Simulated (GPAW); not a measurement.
**How the form of the self-energy moves the gap of CaO (Fm-3m)**

Wanted: the gap of CaO (Fm-3m) under several approximations, with cost.

Main program and level: GPAW 26.7.0; PBE and many-body steps on it, plane waves.

### Step 1. The structure

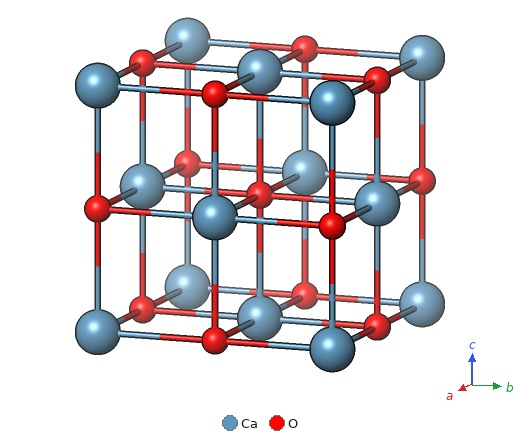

The starting structure, seen slightly off an axis (calcium blue, oxygen red). This picture shows the conventional cell, with its axes. Some periodic images of atoms are drawn too.

Coordinates:

```cif
data_structure
_symmetry_space_group_name_H-M 'P 1'
_symmetry_Int_Tables_number 1
_cell_length_a 3.3991
_cell_length_b 3.3991
_cell_length_c 3.3991
_cell_angle_alpha 60.000
_cell_angle_beta 60.000
_cell_angle_gamma 60.000
_cell_volume 27.77
loop_
_atom_site_label
_atom_site_type_symbol
_atom_site_fract_x
_atom_site_fract_y
_atom_site_fract_z
_atom_site_occupancy
Ca1 Ca 0.00000 0.00000 0.00000 1
O2 O 0.50000 0.50000 0.50000 1
```

The cell and positions are those that the Materials Project relaxed with its own functionals (PBE, PBE+U or r2SCAN), kept fixed.

### Step 2. Empty states on the mesh, 6×6×6 mesh, 98 bands

This step: GPAW 26.7.0; DFT, PBE, plane waves, PAW.

The sums over transitions need many empty states on a uniform mesh; this step solves for them.

Input file run.py:

```python
import json
import numpy as np
from gpaw.mpi import world
from gpaw import GPAW

calc = GPAW('gs.gpw').fixed_density(kpts={'size': (6, 6, 6), 'gamma': True},
    parallel={'domain': 1, 'band': 1},
    txt='nscf.txt')
calc.diagonalize_full_hamiltonian(nbands=98)
calc.write('full.gpw', mode='all')
res = {}
kpts = calc.get_ibz_k_points()
res['kpts'] = kpts
res['eigenvalues'] = [calc.get_eigenvalues(kpt=k) for k in range(len(kpts))]
res['n_electrons'] = calc.get_number_of_electrons()

if world.rank == 0:
    with open('result.json', 'w') as f:
        json.dump(res, f, default=lambda x: x.tolist())
```

Launch:

```bash
$ mpirun -n 4 gpaw python run.py
```

Numbers of over 12 decimals in the logs are rounded to 6 here.

Output:

```text
Diagonalizing LCAO Hamiltonian
Converting LCAO to pw mode
convergence criteria:
- Maximum integral of absolute [eigenst]ate change: 4e-08 eV^2 / valence electron
maximum number of iterations: 100

SCF iterations
|iter     |     time |      energy | eigst |  dens |
|iter:   1|  |             | +2.49 |       |
|iter:   2|  |             | +1.04 |       |
|iter:   3|  |             | +0.04 |       |
[...]
|iter:   8|  |             | -6.15 |       |
|iter:   9|  |             | -7.31 |       |
|iter:  10|  |             | -8.25c|       |
SCF steps: 10
  __  _  _
 | _ |_)|_||  |
 |__||  | ||/\| - 26.7.0

Input parameters:
  mode=PW(ecut=600.0),
  convergence={'density': 1e-06, 'bands': -3},
  gpts=array([20, 20, 20]),
  kpts=MonkhorstPack(size=(6, 6, 6), gamma=True),
  maxiter=100,
  nbands=15,
  occupations=Occupations(name='fermi-dirac', width=0.001, fixmagmom=False),
  parallel={'domain': 1, 'band': 1},
  xc=XC(name='PBE')
Matrix size: 941x941
# Writing to full.gpw (mode='all')
  [... matrices ...]

timing:  # [seconds]
  Total: 4.205  # ━━━━━━━━━━━━━━━━━━━━━━━━━━━━━━━━━━━━━━━━━━━━━━━━━━━━━━━━━━━
```

Run time: 8.3 s. Hardware: 4 MPI ranks of Arm Neoverse V1, shared host; peak memory 0.93 GiB; 33 s of CPU time.

Numbers from this step:

* gap: 3.693 eV
* k of the valence top: 0, 0, 0
* k of the conduction bottom: 0.5, 0.5, 0
* least direct gap: 4.066 eV
* k points computed: 16
* lowest point of the top converged band, above the valence top: 115.0890 eV

On this mesh the gap is 3.693 eV.

### Step 3. G0W0, Godby-Needs plasmon pole

Now the one-shot GW correction: screening in the RPA, then the self-energy of the levels asked for.

This step: G0W0 with a vertex from the rALDA kernel on PBE, plane waves, PAW.

Input file run.py:

```python
import json
import numpy as np
from gpaw.mpi import world
from gpaw.response.g0w0 import G0W0

gw = G0W0('full.gpw',
    filename='gw',
    kpts=[0, 12],
    bands=(6, 10),
    ecut=125,
    nbands=88,
    integrate_gamma='WS',
    ppa=True,
    xc='rALDA',
    fxc_mode=None,
    fxc_modes=['GWP', 'GWS', 'GWG'],
    do_GW_too=True)
gw.calculate()
res = {mode: {k: v for k, v in r.items() if k != 'sigma_eskwn'}
       for mode, r in gw.all_results.items()}

if world.rank == 0:
    with open('result.json', 'w') as f:
        json.dump(res, f, default=lambda x: x.tolist())
```

Launch:

```bash
$ mpirun -n 4 gpaw python run.py
```

Output:

```text
Using integrator: PointIntegrator
FrequencyGridDescriptor(from 0.000+0.000j to 0.000+27.211j eV, 2 points)
Nonperiodic BCs:  [False False False]
Using integrator: PointIntegrator
FrequencyGridDescriptor(from 0.000+0.000j to 0.000+27.211j eV, 2 points)
Nonperiodic BCs:  [False False False]
  ___  _ _ _
 |   || | | |
 | | || | | |
 |__ ||_____|
 |___|

BZ k-points: Symmetries present (total): 48

  [... matrices ...]
216 k-points: 6 x 6 x 6 Monkhorst-Pack grid + [1/12,1/12,1/12]
16 k-points in the irreducible part of the Brillouin zone
       k-points in crystal coordinates                weights
   0:     0.00000000    0.00000000    0.00000000          1/216
   1:     0.16666667    0.16666667    0.00000000          6/216
   2:     0.16666667    0.16666667    0.16666667          8/216
   3:     0.33333333    0.16666667    0.16666667         12/216
   4:     0.33333333    0.33333333   -0.33333333         12/216
   5:     0.33333333    0.33333333    0.00000000          6/216
   6:     0.33333333    0.33333333    0.16666667         24/216
   7:     0.33333333    0.33333333    0.33333333          8/216
   8:     0.50000000    0.33333333   -0.33333333         24/216
   9:     0.50000000    0.33333333   -0.16666667         12/216
          ...
  15:     0.50000000    0.50000000    0.50000000          4/216

Distributing spins, k-points and bands (1 x 2 x 4) over 4 processes
Number of blocks: 1

Quasi particle states:
k-points (IBZ indices): [0, 12]
Band range: (6, 10)
  [... matrices ...]
Computational parameters:
Plane wave cut-off: 125 eV
Number of bands: 88
Coulomb cutoff: None
Broadening: 0.1 eV

fxc modes: GW, GWG, GWP, GWS
Kernel: rALDA
Using Godby-Needs plasmon-pole approximation:
  Fitting energy: i*E0, E0 = 1.000 Hartree
Summing all q:

Calculating screened Coulomb potential
No Coulomb truncation
FrequencyGridDescriptor(from 0.000+0.000j to 0.000+27.211j eV, 2 points)
Removing empty qpoint cache files...

Calculating chi0 body with:
    Ground state adapter containing:
    Number of spins: 1
    Number of kpoints: 216
    Number of irreducible kpoints: 16
    Number of completely occupied states: 8
    Number of partially occupied states: 8
    Occupied states memory: 0.9765625 M / cpu

    Linear response parametrization:
    q_c: [1.3877787807814457e-17, 1.3877787807814457e-17, 1.3877787807814457e-17]
    Number of frequency points: 2
    Planewave cutoff: 125.0
    Number of bands: 88
    Number of planewaves: 89
    Broadening (eta): 1e-06
    comm.size: 4
    kncomm.size: 4
    blockcomm.size: 1

    Memory estimate of potentially large arrays:
        chi0_wGG: 0.241730 M / cpu
Integrating chi0 body.

Symmetries of q_c:
    Direct symmetries (Uq -> q): 48
    Indirect symmetries (TUq -> q): 0
In total 48 allowed symmetries.

  [... matrices ...]
16 groups of equivalent kpoints. 92.592593% reduction.

Integral kind: response function
Integrating chi0 head and wings.

Symmetries of q_c:
    Direct symmetries (Uq -> q): 48
    Indirect symmetries (TUq -> q): 0
In total 48 allowed symmetries.

  [... matrices ...]
16 groups of equivalent kpoints. 92.592593% reduction.

Integral kind: response function wings
Calculating rALDA kernel at 125.0 eV cutoff
q point 0 complete
q point 1 complete
q point 2 complete
q point 3 complete
q point 4 complete
q point 5 complete
q point 6 complete
q point 7 complete
q point 8 complete
q point 9 complete
q point 10 complete
[... the further q-points ...]

Results:
f:      Occupation numbers
eps:     KS-eigenvalues [eV]
vxc:     KS vxc [eV]
exx:     Exact exchange [eV]
sigma:   Self-energies [eV]
dsigma:  Self-energy derivatives
Z:       Renormalization factors
qp:      QP-energies [eV]

k-point 0 (0): (0.000, 0.000, 0.000)                GWP
band       f     eps     vxc     exx   sigma  dsigma       Z      qp
                                                                  GWP
   6   1.000   4.774 -20.216 -25.441   4.327  -0.288   0.776   4.076
   7   1.000   4.774 -20.216 -25.441   4.327  -0.288   0.776   4.076
   8   0.000   9.507 -12.128  -7.580  -3.930  -0.191   0.840  10.025
   9   0.000  11.013 -14.936  -7.738  -4.676  -0.213   0.824  13.093
                                                                  GWS
   6   1.000   4.774 -20.216 -25.441   4.137  -0.257   0.796   3.908
   7   1.000   4.774 -20.216 -25.441   4.137  -0.257   0.796   3.908
[...]
GWG
[...]
GW
[...]
k-point 1 (12): (0.500, 0.500, 0.000)                GWP
band       f     eps     vxc     exx   sigma  dsigma       Z      qp
                                                                  GWP
[...]
GWS
[...]
GWG
[...]
GW
[...]
7   1.000   4.400 -19.820 -25.196   4.128  -0.266   0.790   3.414
   8   0.000   8.466 -12.155  -6.386  -4.018  -0.178   0.849   9.952
   9   0.000  12.797 -17.593 -10.005  -4.552  -0.213   0.824  15.300
```

Run time: 2 min. Hardware: 4 MPI ranks; peak memory 1.8 GiB.

Numbers from this step:

```yaml
gap_with_the_vertex_in_the_polarisability: 5.735 eV
gap_with_the_vertex_in_the_self_energy: 6.481 eV
gap_with_the_vertex_in_both: 6.207 eV
g0w0_gap_on_the_points_computed: 6.056 eV
least_direct_g0w0_gap_on_the_computed_points: 6.256 eV
z_at_the_valence_top: 0.7890
z_at_the_conduction_bottom: 0.8486
starting_gap_on_the_mesh: 3.693 eV
k_of_the_valence_top: 0, 0, 0
k_of_the_conduction_bottom: 0.5, 0.5, 0
```

The gap on the mesh goes from 3.69 eV to 6.06 eV, a correction of +2.36 eV.

### Step 4. G0W0 with rALDA vertex

Changes to run.py since step 3:

```diff
@@ -9,4 +9,4 @@
     bands=(6, 10),
-    ecut=125,
-    nbands=88,
+    ecut=75,
+    nbands=40,
     integrate_gamma='WS',
@@ -14,5 +14,3 @@
     xc='rALDA',
-    fxc_mode=None,
-    fxc_modes=['GWP', 'GWS', 'GWG'],
-    do_GW_too=True)
+    fxc_mode='GWG')
 gw.calculate()
```

Launch:

```bash
$ mpirun -n 4 gpaw python run.py
```

Output:

```text
Using integrator: PointIntegrator
FrequencyGridDescriptor(from 0.000+0.000j to 0.000+27.211j eV, 2 points)
Nonperiodic BCs:  [False False False]
Using integrator: PointIntegrator
FrequencyGridDescriptor(from 0.000+0.000j to 0.000+27.211j eV, 2 points)
Nonperiodic BCs:  [False False False]
  ___  _ _ _
 |   || | | |
 | | || | | |
 |__ ||_____|
 |___|

BZ k-points: Symmetries present (total): 48

  [... matrices ...]
216 k-points: 6 x 6 x 6 Monkhorst-Pack grid + [1/12,1/12,1/12]
16 k-points in the irreducible part of the Brillouin zone
       k-points in crystal coordinates                weights
   0:     0.00000000    0.00000000    0.00000000          1/216
   1:     0.16666667    0.16666667    0.00000000          6/216
   2:     0.16666667    0.16666667    0.16666667          8/216
[...]
9:     0.50000000    0.33333333   -0.16666667         12/216
          ...
  15:     0.50000000    0.50000000    0.50000000          4/216

Distributing spins, k-points and bands (1 x 2 x 4) over 4 processes
Number of blocks: 1

Quasi particle states:
k-points (IBZ indices): [0, 12]
Band range: (6, 10)
  [... matrices ...]
Computational parameters:
Plane wave cut-off: 75 eV
Number of bands: 40
Coulomb cutoff: None
Broadening: 0.1 eV

fxc modes: GWG
Kernel: rALDA
Using Godby-Needs plasmon-pole approximation:
  Fitting energy: i*E0, E0 = 1.000 Hartree
Summing all q:

Calculating screened Coulomb potential
No Coulomb truncation
FrequencyGridDescriptor(from 0.000+0.000j to 0.000+27.211j eV, 2 points)
Removing empty qpoint cache files...

Calculating chi0 body with:
    Ground state adapter containing:
    Number of spins: 1
    Number of kpoints: 216
    Number of irreducible kpoints: 16
    Number of completely occupied states: 8
[...]
Linear response parametrization:
    q_c: [1.3877787807814457e-17, 1.3877787807814457e-17, 1.3877787807814457e-17]
    Number of frequency points: 2
    Planewave cutoff: 75.0
    Number of bands: 40
    Number of planewaves: 51
    Broadening (eta): 1e-06
    comm.size: 4
    kncomm.size: 4
    blockcomm.size: 1

    Memory estimate of potentially large arrays:
        chi0_wGG: 0.079376 M / cpu
Integrating chi0 body.

Symmetries of q_c:
    Direct symmetries (Uq -> q): 48
    Indirect symmetries (TUq -> q): 0
In total 48 allowed symmetries.

  [... matrices ...]
16 groups of equivalent kpoints. 92.592593% reduction.

Integral kind: response function
Integrating chi0 head and wings.

Symmetries of q_c:
    Direct symmetries (Uq -> q): 48
    Indirect symmetries (TUq -> q): 0
In total 48 allowed symmetries.

  [... matrices ...]
16 groups of equivalent kpoints. 92.592593% reduction.

Integral kind: response function wings
Calculating rALDA kernel at 75.0 eV cutoff
q point 0 complete
q point 1 complete
q point 2 complete
[...]
q point 10 complete
q point 11 complete
[... the further q-points ...]

Results:
f:      Occupation numbers
eps:     KS-eigenvalues [eV]
vxc:     KS vxc [eV]
exx:     Exact exchange [eV]
sigma:   Self-energies [eV]
dsigma:  Self-energy derivatives
Z:       Renormalization factors
qp:      QP-energies [eV]

k-point 0 (0): (0.000, 0.000, 0.000)                GWG
band       f     eps     vxc     exx   sigma  dsigma       Z      qp
                                                                  GWG
   6   1.000   4.774 -20.216 -25.441   4.569  -0.271   0.787   4.257
   7   1.000   4.774 -20.216 -25.441   4.569  -0.271   0.787   4.257
   8   0.000   9.507 -12.128  -7.580  -3.350  -0.163   0.860  10.537
[...]
k-point 1 (12): (0.500, 0.500, 0.000)                GWG
band       f     eps     vxc     exx   sigma  dsigma       Z      qp
                                                                  GWG
[...]
8   0.000   8.466 -12.155  -6.386  -3.570  -0.164   0.859  10.355
   9   0.000  12.797 -17.593 -10.005  -4.179  -0.189   0.841  15.663
```

It took 32 s on 4 MPI ranks; peak memory 1.2 GiB.

This step gave:

| Quantity | Value |
| --- | --- |
| quasiparticle gap on the points computed | 6.098 eV |
| least direct quasiparticle gap on the computed points | 6.280 eV |
| Z at the valence top | 0.7869 |
| Z at the conduction bottom | 0.8588 |
| starting gap on the mesh | 3.693 eV |
| k of the valence top | 0, 0, 0 |
| k of the conduction bottom | 0.5, 0.5, 0 |

Against G0W0 in GPAW (6×6×6 mesh, 88 bands, screening to 125 eV, Godby-Needs plasmon pole), the gap moves by +0.042 eV.

### Step 5. The runs together

Times are wall times on 4 MPI ranks of Arm Neoverse V1, shared host, good to a factor of about two.

| run | mesh | bands | screening cutoff (eV) | DFT gap (eV) | gap on the mesh (eV) | direct (eV) | time |
| --- | --- | --- | --- | --- | --- | --- | --- |
| G0W0, Godby-Needs plasmon pole | 6×6×6 | 88 | 125 | 3.693 | 6.056 | 6.256 | 2 min |
| G0W0 with rALDA vertex | 6×6×6 | 40 | 75 | 3.693 | 6.098 | 6.280 | 32 s |

### Step 6. Summary of results

```json
{
 "G0W0, Godby-Needs plasmon pole": "6.056 eV",
 "G0W0 with rALDA vertex": "6.098 eV",
 "known limits": "not at the basis limit"
}
```

In words: G0W0 with rALDA vertex: +0.042 eV against G0W0, Godby-Needs plasmon pole, at other bands or cutoff, so not like for like. With the rALDA kernel as a vertex the gap is 5.73 eV (in the polarisability), 6.48 eV (in the self-energy) and 6.21 eV (in both), against 6.06 eV without. Bands and cutoff are finite, so the gap is not at the basis limit. The miss can reach some tenths of an eV and take either sign; the mesh is an error of its own. These stock PAW sets were not made for GW. In the G0W0 runs levels were corrected at 2 k points alone, so a gap called «on the mesh» is the least over those, and an edge elsewhere would be missed.

[Paths, hosts, dates, memory and timing lines, banners, echoed tables and standing remarks are left out of the program output.]

[Logs are printed without paths, hosts, clocks, repeated set-up lines and the standing remarks that a program may print on its own settings, such as how far it seeks lower states.]

[Runs of the session that timed out or met a known fault of the program may be left out.]

[Hosts, paths, dates, database ids (printed as entryN), source tags and the programs' standing remarks are cut or masked in the printed files.]
